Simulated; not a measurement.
# How far exchange reaches in RbFeF₃

RbFeF₃, cubic, space group Pm3̄m (No. 221), a = 4.221 Å. The couplings belong to the antiferromagnetic state, calculated with the PBEsol+U functional (a plane-wave cutoff of 420 eV and 3 × 6 × 6 k-points for the magnetic cell of 10 atoms), with U = 4.5 eV on Fe d; the moments are 3.48 μB on Fe, counted near the atoms alone. They come from small turns of the moments, whose directions were held while everything else could respond. J is defined by E = −Σ J(ij) e(i)·e(j), with unit vectors along the moments and each pair counted twice, so positive values favour parallel moments.

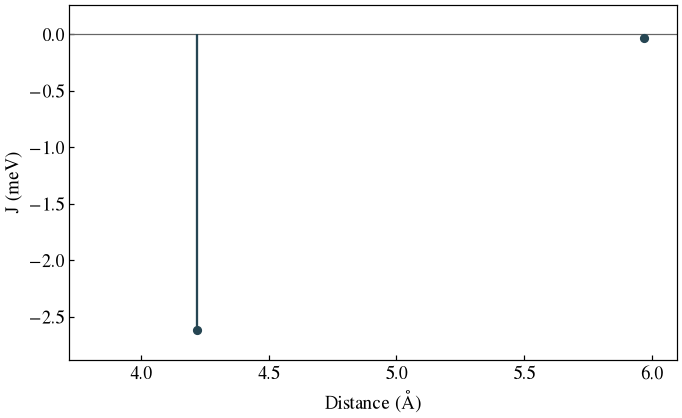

The strongest coupling, −2.61 meV, joins Fe–Fe pairs 4.22 Å apart (6 neighbours) and favours antiparallel moments. No pair farther apart than 4.22 Å has more than a tenth of the largest coupling. As a check, the couplings were set against total energies of other collinear orders: the costliest of the three lies 31.3 meV a magnetic atom above this state in self-consistent runs, and 31.4 meV by the couplings. In experiment too, the crystal is an antiferromagnet. The cell is a computed one from the Materials Project, not a measured one.

Measured cost of the runs behind these results (PBEsol+U, spin-polarised, RbFeF3, cutoff 420 eV), all on 8 threads of Intel Xeon at 2.70GHz, shared host:

| run | atoms | k-mesh | wall time |
| --- | --- | --- | --- |
| SCF | 5 | 6×6×6 | 34 s |
| SCF | 10 | 6×6×3 | 6.6 s |
| SCF | 10 | 6×3×6 | 5.8 s |
| SCF, exchange couplings and bands, from a saved state | 10 | 3×6×6 | 10 min |

Each time is that of one step. Some steps read the files of earlier runs, which need not all be listed here.
